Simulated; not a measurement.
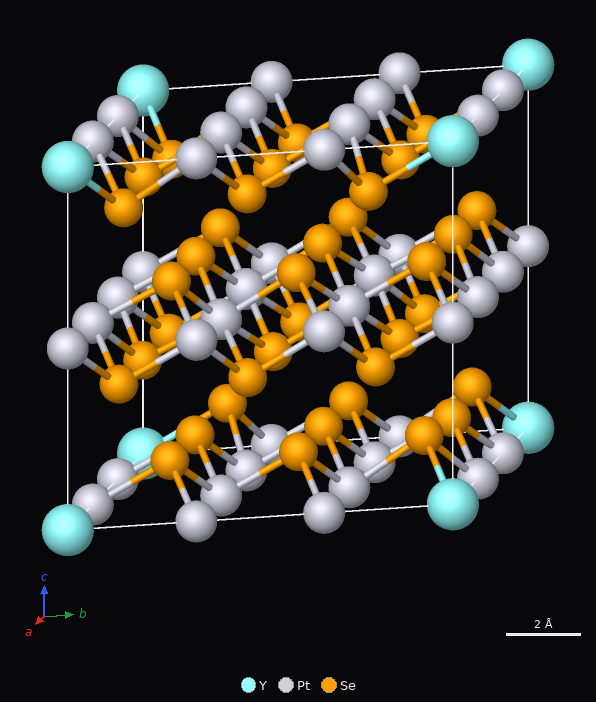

Fig. 1: The input geometry (ball-and-stick view of the cell of the calculation, seen slightly off an axis). An atom can appear more than once, as a periodic image. Near neighbours in the periodic cell (some may lie outside the picture): Y has 6 Se at 2.78 Å; Pt has 6 Se at 2.50 to 2.54 Å; Se has 2 Pt at 2.54 Å and 1 Y at 2.78 Å; Se has 3 Pt at 2.50 to 2.53 Å.

## Run report: YPt17Se36, single-point calculation (part 1 of 3)

YPt17Se36 (defect cell, 54 atoms in the cell), computed with DFT PBE, scalar-relativistic, plane waves, PAW, spin-polarised.

The structure derives from an entry of the Crystallography Open Database.

### Input
```yaml
crystal:
  lattice:
    - [11.172, 0.0, 0.0]
    - [-5.586, 9.675236, 0.0]
    - [0.0, 0.0, 10.124]
  atoms:
    - { symbol: "Y", position: [0.0002411316, 0.0003573374, 9.54228e-05], spin: 0.2 }
    - { symbol: Pt, position: [3.6863e-06, 0.0001098906, 0.5001940568] }
    - { symbol: Pt, position: [2.94449e-05, 0.3339808204, 9.03653e-05] }
    - { symbol: Pt, position: [1.35786e-05, 0.3344431694, 0.500164315] }
    - { symbol: Pt, position: [3.37353e-05, 0.6660676713, 0.0001021046] }
    - { symbol: Pt, position: [2.4719e-05, 0.6658419485, 0.5001228593] }
    - { symbol: Pt, position: [0.3339940474, 3.95445e-05, 0.0001046699] }
    - { symbol: Pt, position: [0.3343149324, 0.0001337451, 0.5001589863] }
    - { symbol: Pt, position: [0.3339937123, 0.3339893771, 0.0001099399] }
    - { symbol: Pt, position: [0.3343204302, 0.3344325309, 0.5001423975] }
    - { symbol: Pt, position: [0.3333734505, 0.6667077789, -0.0010416473] }
    - { symbol: Pt, position: [0.333351062, 0.6668198941, 0.5133444808] }
    - { symbol: Pt, position: [0.6661199489, 5.33154e-05, 9.52559e-05] }
    - { symbol: Pt, position: [0.665695096, 0.0001245607, 0.5001644806] }
    - { symbol: Pt, position: [0.6666931691, 0.333365725, 0.0012647784] }
    - { symbol: Pt, position: [0.6666805436, 0.333471953, 0.4869173245] }
    - { symbol: Pt, position: [0.6660805799, 0.6660724562, 0.0001247356] }
    - { symbol: Pt, position: [0.6657062375, 0.6658288083, 0.5001277533] }
    - { symbol: Se, position: [0.1215115957, 0.2429858059, 0.1468567531], spin: 0.2 }
    - { symbol: Se, position: [0.1112615131, 0.2226327585, 0.6296774473] }
    - { symbol: Se, position: [0.1114967342, 0.555727525, 0.1292380851] }
    - { symbol: Se, position: [0.1071042309, 0.5537048712, 0.6343594975] }
    - { symbol: Se, position: [0.1214038976, 0.8786225179, 0.1466924836], spin: 0.2 }
    - { symbol: Se, position: [0.1112547328, 0.8888449204, 0.6296727245] }
    - { symbol: Se, position: [0.443967911, 0.2219951782, 0.1293516863] }
    - { symbol: Se, position: [0.4507418494, 0.2254902648, 0.622504776] }
    - { symbol: Se, position: [0.4442916846, 0.5557490294, 0.1292776394] }
    - { symbol: Se, position: [0.4464460179, 0.5537006733, 0.6343314883] }
    - { symbol: Se, position: [0.4443462921, 0.8885943069, 0.1292393722] }
    - { symbol: Se, position: [0.4464450336, 0.8930434188, 0.6343803428] }
    - { symbol: Se, position: [0.7780724124, 0.2220075575, 0.1293436656] }
    - { symbol: Se, position: [0.7746373404, 0.2254835032, 0.6224745258] }
    - { symbol: Se, position: [0.7780776205, 0.5560893151, 0.1293325176] }
    - { symbol: Se, position: [0.7746786962, 0.5494382497, 0.6225084949] }
    - { symbol: Se, position: [0.7573035567, 0.8786437462, 0.146702963], spin: 0.2 }
    - { symbol: Se, position: [0.7774827136, 0.8888499055, 0.6296796959] }
    - { symbol: Se, position: [0.2224998197, 0.1113685431, 0.3706828013] }
    - { symbol: Se, position: [0.242958197, 0.1214976352, 0.8533738757], spin: 0.2 }
    - { symbol: Se, position: [0.2253865804, 0.4508713126, 0.3778487759] }
    - { symbol: Se, position: [0.2220151029, 0.4439769553, 0.8708404332] }
    - { symbol: Se, position: [0.225395471, 0.7748137284, 0.3777537794] }
    - { symbol: Se, position: [0.2220047633, 0.7780657765, 0.8708606226] }
    - { symbol: Se, position: [0.5535485323, 0.1072411366, 0.3659662671] }
    - { symbol: Se, position: [0.5557925587, 0.1115248912, 0.8709253359] }
    - { symbol: Se, position: [0.5535351691, 0.4466018154, 0.3659233003] }
    - { symbol: Se, position: [0.5557772712, 0.444296145, 0.8709432524] }
    - { symbol: Se, position: [0.5493101345, 0.7748030403, 0.3777954381] }
    - { symbol: Se, position: [0.5561250974, 0.7780734698, 0.8708683117] }
    - { symbol: Se, position: [0.8887450811, 0.1113670583, 0.3706916799] }
    - { symbol: Se, position: [0.8786146376, 0.12148244, 0.8533835922], spin: 0.2 }
    - { symbol: Se, position: [0.8929318436, 0.4465971381, 0.3659438004] }
    - { symbol: Se, position: [0.8885406655, 0.4442755501, 0.8709104671] }
    - { symbol: Se, position: [0.8887516384, 0.7776314621, 0.370666022] }
    - { symbol: Se, position: [0.8786765968, 0.7573251636, 0.8535477506], spin: 0.2 }
magnetization:
  spin_polarized: true
basis:
  ecutwfc: 420
  fft_grid_basis: typed
kpoints:
  mp_grid: { grid: [3, 3, 1] }
hamiltonian:
  xc: pbe
  pseudopotentials: { kind: paw }
scf:
  occupations: { method: gaussian, width: 0.05 }
output:
  forces: true
  stress: false
  eigenvalues: true
  bader: true
  write_density: true
  volumetric_format: npy
  populations: true
```

Run as:
```bash
dft run input.yaml --threads 8 --pin off --max-ram 16384MiB --backend cpu --events-out ev --progress --plain --runs-dir out
```

### Log
```
Engine: dft, aarch64-unknown-linux-gnu
Pseudopotentials: kind: paw
Pseudopotential: Y, paw, valence charge 11, recommended cutoff 420 eV (normal), Y.paw
Pseudopotential: Pt, paw, valence charge 18, recommended cutoff 420 eV (normal), Pt.paw
Pseudopotential: Se, paw, valence charge 16, recommended cutoff 420 eV (normal), Se.paw
Functional definition: PBE
  parameter kappa = 0.804
  parameter beta = 0.06672455060314922
  exchange = pbe_x(kappa = kappa, mu = beta*pi^2/3)
  correlation = pbe_c(beta = beta)
Crystal: 54 atoms, lattice volume = 1094.321 Å³
Basis set: ecut = 420 eV, 21339 PW (Γ), exchange–correlation on 150×150×144 points (8 copies of the dense FFT grid, shifted against one another)
Bands: 537, of which v1, the nominal top of the filled ones, is band 447 counted from 1 (446 counted from 0)
Symmetry: 1 space group operations
Space group: P1 (ITA 1), of the structure as read, at distance tolerance 1.0e-4 Å
Magnetic group: BNS 1.1 (UNI 1), of the structure as read, at distance tolerance 1.0e-4 Å
k-points: 5 of 9 (time reversal used)
Non-local potential: Y, projectors of the file, l = 0: 3, l = 1: 2, l = 2: 2, l = 3: 1
Non-local potential: Pt, projectors of the file, l = 0: 3, l = 1: 2, l = 2: 2, l = 3: 1
Non-local potential: Se, projectors of the file, l = 0: 2, l = 1: 2, l = 2: 3, l = 3: 1
PAW form: soft (Blöchl's): semilocal exchange-correlation on the pseudo side does not see the compensation charge
PAW one-centre angular grid: Y, 590 points (default); XC on 64 Gauss nodes
PAW one-centre angular grid: Pt, 590 points (default); XC on 64 Gauss nodes
PAW one-centre angular grid: Se, 590 points (default); XC on 64 Gauss nodes
Initial density: superposition of atomic densities (chi_scale 0.1, normalization cell, long waves kept (reshape's long-wave potential 0.25 eV rms))
Starting moments: Σ|m| = 1.4 μB on 7 of 54 sites
Initial wavefunctions: pseudopotential atomic-orbital guess
Functional: x = pbe(κ = 0.804, μ = 0.2195149727645171), c = pbe(β = 0.06672455060314922)
SCF iter   1: F=—  HF=-413666.970799 eV  |F-HF|=—  |Δ(HF+E_count)|=         —  Δρ=4.30e-2 (↑4.25e-2 ↓4.30e-2)  dr2=1.60e2  dr2_m=3.37e-2  M=0.071 μB ∫|m|=0.228 μB  β_m=0.30  ethr=3.10e-3  ⟨swp⟩=5.0  Hψ=17052  notcnv=0  defer=154
Mixer restart at iter 1: flushing history
preconditioner: auto → Resta (q_TF=auto, 2.637 Å⁻¹)  ε∞=6.3  [insulator: Δε(μ)=0.090 eV  Ē_g=9.646 eV  σ=0.050 eV  W_gap=0.73  n_scr=332 (ndim 8)  ℏωp=22.1 eV  f_vac=0.011  D(μ)=8.32/eV (n_scr^D=26)  ε∞_Penn≈6.3]
spin=Collinear: Resta preconditioning applied to the charge; magnetization (m = ρ↑ − ρ↓) channel mixes plain (no charge-response kernel on spin).
SCF iter   2: F=—  HF=-413651.243334 eV  |F-HF|=—  |Δ(HF+E_count)|=    1.57e1  Δρ=2.03e-2 (↑1.98e-2 ↓2.03e-2)  dr2=2.71e1  dr2_m=1.77e-2  M=0.089 μB ∫|m|=0.153 μB  β_m=0.39  ethr=3.10e-3  ⟨swp⟩=2.0  Hψ=7908  notcnv=0  defer=822
preconditioner: auto → Kerker (q_TF=auto, 2.637 Å⁻¹)  [metal: Δε(μ)=0.008 eV  Ē_g=9.819 eV  σ=0.050 eV  W_gap=0.09  n_scr=332 (ndim 8)  ℏωp=22.1 eV  f_vac=0.012  D(μ)=20.61/eV (n_scr^D=130)]
spin=Collinear: Kerker preconditioning applied to the charge; magnetization (m = ρ↑ − ρ↓) channel mixes plain (no charge-response kernel on spin).
SCF iter   3: F=—  HF=-413648.956757 eV  |F-HF|=—  |Δ(HF+E_count)|=    2.29e0  Δρ=8.91e-3 (↑8.58e-3 ↓8.91e-3)  dr2=4.85e0  dr2_m=4.46e-3  M=0.058 μB ∫|m|=0.092 μB  β_m=0.64  ethr=3.04e-3  ⟨swp⟩=2.5  Hψ=6202  notcnv=0  defer=821
SCF iter   4: F=—  HF=-413648.857384 eV  |F-HF|=—  |Δ(HF+E_count)|=   9.94e-2  Δρ=2.13e-3 (↑2.13e-3 ↓2.13e-3)  dr2=5.63e-1  dr2_m=1.59e-5  M=0.002 μB ∫|m|=0.028 μB  β_m=0.67  ethr=5.43e-4  ⟨swp⟩=2.1  Hψ=6883  notcnv=0  defer=820
SCF iter   5: F=—  HF=-413648.808754 eV  |F-HF|=—  |Δ(HF+E_count)|=   4.86e-2  Δρ=1.14e-3 (↑1.14e-3 ↓1.12e-3)  dr2=1.59e-1  dr2_m=2.35e-5  M=-0.006 μB ∫|m|=0.008 μB  β_m=0.83  ethr=6.30e-5  ⟨swp⟩=2.1  Hψ=7513  notcnv=0  defer=818
SCF iter   6: F=—  HF=-413648.807790 eV  |F-HF|=—  |Δ(HF+E_count)|=   9.64e-4  Δρ=4.73e-4 (↑4.72e-4 ↓4.73e-4)  dr2=1.96e-2  dr2_m=1.14e-6  M=0.000 μB ∫|m|=0.001 μB  β_m=0.83  ethr=1.78e-5  ⟨swp⟩=2.6  Hψ=7934  notcnv=0  defer=806
SCF iter   7: F=—  HF=-413648.818144 eV  |F-HF|=—  |Δ(HF+E_count)|=   1.04e-2  Δρ=3.03e-4 (↑3.03e-4 ↓2.99e-4)  dr2=9.25e-3  dr2_m=3.07e-7  M=0.001 μB ∫|m|=0.001 μB  β_m=0.91  ethr=2.19e-6  ⟨swp⟩=2.0  Hψ=8230  notcnv=0  defer=806
SCF iter   8: F=—  HF=-413648.819454 eV  |F-HF|=—  |Δ(HF+E_count)|=   1.31e-3  Δρ=1.35e-4 (↑1.33e-4 ↓1.35e-4)  dr2=2.23e-3  dr2_m=9.74e-8  M=-0.000 μB ∫|m|=0.001 μB  β_m=0.94  ethr=1.04e-6  ⟨swp⟩=2.0  Hψ=8262  notcnv=0  defer=806
SCF iter   9: F=—  HF=-413648.819031 eV  |F-HF|=—  |Δ(HF+E_count)|=   4.22e-4  Δρ=5.88e-5 (↑5.86e-5 ↓5.88e-5)  dr2=3.00e-4  dr2_m=7.28e-9  M=-0.000 μB ∫|m|=0.000 μB  β_m=0.94  ethr=2.50e-7  ⟨swp⟩=2.0  Hψ=8262  notcnv=0  defer=806
SCF iter  10: F=—  HF=-413648.819226 eV  |F-HF|=—  |Δ(HF+E_count)|=   1.95e-4  Δρ=3.62e-5 (↑3.62e-5 ↓3.62e-5)  dr2=1.24e-4  dr2_m=3.74e-10  M=-0.000 μB ∫|m|=0.000 μB  β_m=0.91  ethr=3.35e-8  ⟨swp⟩=2.0  Hψ=8820  notcnv=0  defer=806
SCF iter  11: F=—  HF=-413648.819250 eV  |F-HF|=—  |Δ(HF+E_count)|=   2.34e-5  Δρ=1.82e-5 (↑1.82e-5 ↓1.82e-5)  dr2=5.42e-5  dr2_m=3.86e-10  M=0.000 μB ∫|m|=0.000 μB  β_m=0.96  ethr=1.39e-8  ⟨swp⟩=2.0  Hψ=9572  notcnv=0  defer=806
SCF iter  12: F=—  HF=-413648.819254 eV  |F-HF|=—  |Δ(HF+E_count)|=   3.86e-6  Δρ=7.65e-6 (↑7.64e-6 ↓7.65e-6)  dr2=1.31e-5  dr2_m=2.61e-11  M=0.000 μB ∫|m|=0.000 μB  β_m=0.96  ethr=6.07e-9  ⟨swp⟩=2.0  Hψ=7962  notcnv=0  defer=806
SCF iter  13: F=—  HF=-413648.819252 eV  |F-HF|=—  |Δ(HF+E_count)|=   1.24e-6  Δρ=5.32e-6 (↑5.31e-6 ↓5.32e-6)  dr2=2.82e-6  dr2_m=3.39e-12  M=-0.000 μB ∫|m|=0.000 μB  β_m=0.91  ethr=1.46e-9  ⟨swp⟩=2.0  Hψ=8820  notcnv=0  defer=806
SCF iter  14: F=—  HF=-413648.819253 eV  |F-HF|=—  |Δ(HF+E_count)|=   6.29e-7  Δρ=1.73e-6 (↑1.72e-6 ↓1.73e-6)  dr2=6.46e-7  dr2_m=5.70e-12  M=-0.000 μB ∫|m|=0.000 μB  β_m=0.95  ethr=3.16e-10  ⟨swp⟩=2.0  Hψ=8862  notcnv=0  defer=806
SCF iter  15: F=—  HF=-413648.819253 eV  |F-HF|=—  |Δ(HF+E_count)|=   1.04e-8  Δρ=9.64e-7 (↑9.64e-7 ↓9.64e-7)  dr2=1.43e-7  dr2_m=3.80e-13  M=-0.000 μB ∫|m|=0.000 μB  β_m=0.97  ethr=7.24e-11  ⟨swp⟩=2.0  Hψ=7358  notcnv=0  defer=806
SCF iter  16: F=-413648.819253 eV  HF=-413648.819253 eV  |F-HF|=6.20e-8  |Δ(HF+E_count)|=   1.02e-8  Δρ=7.88e-7 (↑7.88e-7 ↓7.88e-7)  dr2=6.86e-8  dr2_m=1.40e-14  M=-0.000 μB ∫|m|=0.000 μB  ethr=1.12e-11  ⟨swp⟩=10.6  Hψ=25153  notcnv=0
SCF 1 converged in 16 iterations: F = -413648.819253 eV  dr2 = 6.86e-8
  greatest PAW one-centre occupation: 1.000 electrons in one spin orbital (limit 2), on the Pt atom at site 11 (counted from 0), in its partial waves of l = 0
```

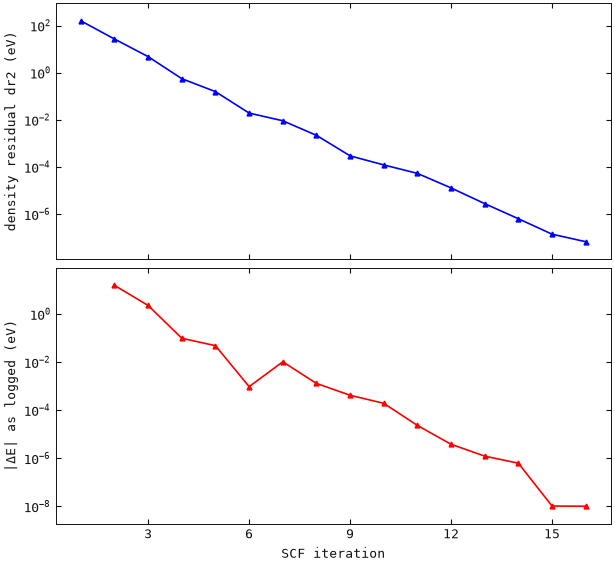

Fig. 2: Convergence of the self-consistent field: density residual dr2 and size of the energy change against the SCF iteration. The residual falls at every step.

```
WARN: the starting moments were not kept: the SCF closed with an absolute magnetisation of 7.1e-7 μB, where they sum to 1.4 μB in size (7 sites). That is at most 0.1 of that sum. Measured as dr2_m measures the in/out step, that magnetisation stands 3.5e-15 eV from none, at or under the dr2_threshold of 1.0e-7 eV: it is no larger than a step whose dr2_m would equal this threshold. The system may hold no moment; this SCF shows only that its start led to no more than that. To try another start: raise the starting moments (crystal.atoms[].spin, magnetization.per_species, magnetization.initial_magnetization, or on a non-collinear deck that types none of these the spinor_matrix: blocks that start its atoms; where the total moment is fixed, keep their sum and leave initial_magnetization as it is; typed ones take the place of any that the run laid by itself, positive ones on a crystal's lanthanoids without a Hubbard term where scf.initial_density.shell_occupations: [] is typed) or, if the notice of its spin-set hold's release reads "site moments contracting" or "site moments show no strong build", lengthen the hold (scf.mixing.spin_hold: { on: { confirm: 4 } }). Each may lead to a state that holds a moment. A second SCF, from the converged charge density, with the starting moments and any scf.initial_density.shell_occupations laid on it anew, would have followed, and was not run: the deck does not ask for one (magnetization.retry_lost_moments is false, the default). To let it run, set magnetization.retry_lost_moments: true and run the deck again, where that key's refused combinations let it; where memory then withholds it, that run's warning says so.
SCF converged after 16 iterations
Magnetization: -0.0000 μB (446.5000 up, 446.5000 down)
Absolute magnetization: 0.0000 μB (∫|ρ↑−ρ↓|, with the PAW one-centre terms)
Spin contamination: 0.0000 ħ² per cell (⟨S²⟩ above its minimum at these occupations)
Per-site moments (μB) at R_I (Å): [(1.0173529004246162e-8, 1.1460030382202608), (-8.252345722484829e-10, 1.0397134632848946), (1.171072010328846e-9, 1.0363967961600826), (2.754363840354838e-11, 1.0345383288969294), (2.4188628742026667e-9, 1.0365632505470537), (5.445117828336938e-10, 1.0345892246759834), (9.717306727060475e-10, 1.0365410029304547), (4.938501273179964e-10, 1.0345401509609045), (-2.0589224137361386e-9, 1.036484198776749), (5.385645107726065e-10, 1.0344934540768107), (1.1363839504874743e-9, 1.0374671596627023), (-2.1112682296450536e-9, 1.031012326824987), (2.123704301298622e-9, 1.0364805497607257), (1.195762405934306e-9, 1.0344694984539269), (-1.3164720507633272e-9, 1.0373920166168429), (-2.764520267932442e-9, 1.031142165228295), (-1.704831513010055e-9, 1.0365515668346281), (-9.626284627937793e-10, 1.0345620882563755), (-9.54624027626496e-9, 1.0486389897199997), (-5.816096544479568e-9, 1.0397679583279278), (-1.7371748442786077e-8, 1.0363967961600826), (-9.363653021430745e-9, 1.0347660042630011), (-7.805929104867213e-9, 1.0484477146023201), (-4.2203864761925275e-9, 1.0397343355860116), (-6.801057766474475e-9, 1.0373313384710179), (-1.360729665610987e-8, 1.0311896699620702), (-1.8001819161925723e-8, 1.036484198776749), (-7.826001394604425e-9, 1.034595153385321), (-2.2069851099873966e-8, 1.0364805497607257), (-1.0795924801104311e-8, 1.0347273736171154), (-4.989628067554418e-9, 1.0373290436169174), (-1.2482715262179291e-8, 1.031142165228295), (-3.5447445901785497e-9, 1.0372968027095475), (-1.1856104177886156e-8, 1.0312902789263547), (-1.1503045898539079e-8, 1.0484620017506645), (-3.773606405419729e-9, 1.0397663703066717), (-4.841723656967098e-9, 1.0397373441806985), (-8.419756935727716e-9, 1.0486299328341584), (-9.664646299349114e-9, 1.031012326824987), (-4.780092872866711e-9, 1.0374159965477365), (-1.0381033925223604e-8, 1.0312329184994848), (-6.175646420199098e-9, 1.0373719471332459), (-1.1341512072578862e-8, 1.0345798111328135), (-1.9234262541801233e-8, 1.0366228794670704), (-8.791433872715168e-9, 1.0348221236463202), (-1.7848057579373107e-8, 1.036563499344736), (-1.2083452418761962e-8, 1.0311695788732653), (-9.13016596944362e-9, 1.0373550997181566), (-5.175024586781426e-9, 1.0397850001059135), (-7.77331741742643e-9, 1.0485716570785095), (-1.0608718138443688e-8, 1.0346969504284913), (-2.1849711740379026e-8, 1.03659218612819), (-7.0019439648787516e-9, 1.0397134632848946), (-1.041581308880405e-8, 1.0485335212023603)]
Free energy (F): -413648.819253 eV
Harris-Foulkes:  -413648.819253 eV  (|F-HF|=6.20e-8)
Internal energy: -413648.782423 eV  (E = F + TS)
E sigma→0 (E₀):  -413648.800838 eV
Entropy (-TS):   -0.036830 eV (-0.682 meV/atom)
Fermi energy:    13.159090 eV
--- Per-component energies (eV) ---
  E_band       = -16959.782022
  E_kinetic    = 15424.432183
  E_local      = -118988.263684  (includes V_loc(G=0)·N_el)
  E_nonlocal   = -17976.163524
  E_hartree    = 55303.560559
  E_xc         = -8390.456247
  E_vxc        = -8903.672375  (∫ρ·V_xc dr)
  E_paw        = -232373.108428  (= ΣΔE_a)
  E_vpaw       = 2876.791693  (= ΣTr[D̂ρ^β])
  E_aug_tail   = -0.018081  (compensation charges beyond the density's cutoff)
  E_ewald      = -106648.765201
  E_smearing   = -0.036830  (= −TS)
  E_closure    = 0.000000  (closes the sum)
  Σ components = -413648.819253   (vs F -413648.819253, Δ=0.00e0)
```

Timing: the run behind this (54 atoms in its input) needed 9.2 min of wall time on 8 threads of Arm Neoverse V1, with a peak memory of 9.2 GiB. The host was shared with other jobs. The program was a development build.
